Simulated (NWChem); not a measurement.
# C2H3F3 (1,1,1-trifluoroethane) at B3LYP/6-31G(d) (Cartesian functions)

Aim: energy and forces of C2H3F3 (1,1,1-trifluoroethane). 

The results are computed with NWChem 7.3.0.

## 1. The molecule

C2H3F3 has 8 atoms, charge 0, and is taken as a singlet. SMILES: `CC(F)(F)F`. The shape is that of a PBE0-D4/def2-TZVP optimisation.

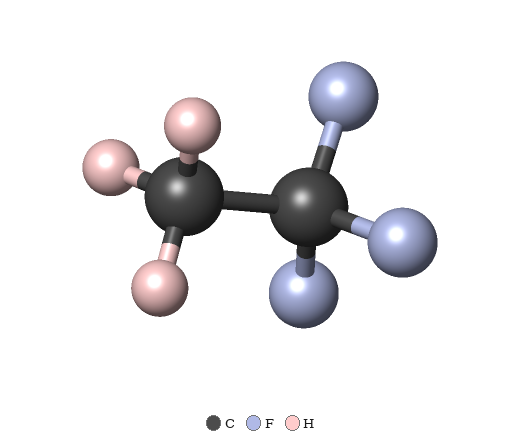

Viewed from a chosen angle; carbon dark grey, fluorine light blue, hydrogen pink.

## 2. Energy and forces at B3LYP/6-31G(d) (Cartesian functions)

File c2h3f3.nw:

```
start c2h3f3
title "C2H3F3 gradient"
memory 2200 mb

geometry units bohr noautosym nocenter noautoz
   C     -1.16293746    -0.26739625     0.89100587
   C      1.05371129     0.20768090    -0.80067696
   F      3.19892838    -0.72187538     0.17744528
   F      0.74681976    -0.86587251    -3.07590721
   F      1.42523144     2.68397801    -1.19033849
   H     -0.83450306     0.63457003     2.71156802
   H     -1.39461788    -2.29526135     1.15500061
   H     -2.85839974     0.51608420     0.02645617
end

basis
   * library 6-31G*
end

dft
   xc b3lyp
   mult 1
   grid xfine
   convergence energy 1e-08
   iterations 100
   mulliken
   print medium
end

task dft gradient
```

On the command line:

```
$ nwchem c2h3f3.nw > c2h3f3.out
```

What values should one expect? Wanted: total energy; dipole moment; HOMO energy; LUMO energy; HOMO–LUMO gap; largest force on an atom.

**Answer.** As computed:

Level: B3LYP/6-31G* (Cartesian functions).

| quantity | value |
| --- | --- |
| total energy | -377.55448 Eh |
| dipole moment | 2.01 D |
| HOMO energy | -10.17 eV |
| LUMO energy | 2.92 eV |
| HOMO–LUMO gap | 13.09 eV |
| largest force on an atom | 0.588 eV/Å |

**Reading.** Mulliken charges run from -0.54 on C1 to +0.79 on C2; they depend strongly on the basis. The largest force is 0.59 eV/Å: the shape isn't a stationary point for this species at this level. Experiment gives 2.32 D for the dipole moment (NIST CCCBDB), so the computed value is 0.31 D (13 %) too low.

**Sources of the measured values.**

NIST CCCBDB quotes, for the gas: dipole moment 2.32 D.

Timing: the NWChem run behind this (8 atoms in its input) took 30 s (wall time) on one thread of Intel Xeon Platinum 8488C (Sapphire Rapids). The host was shared with other jobs, which can slow a run.
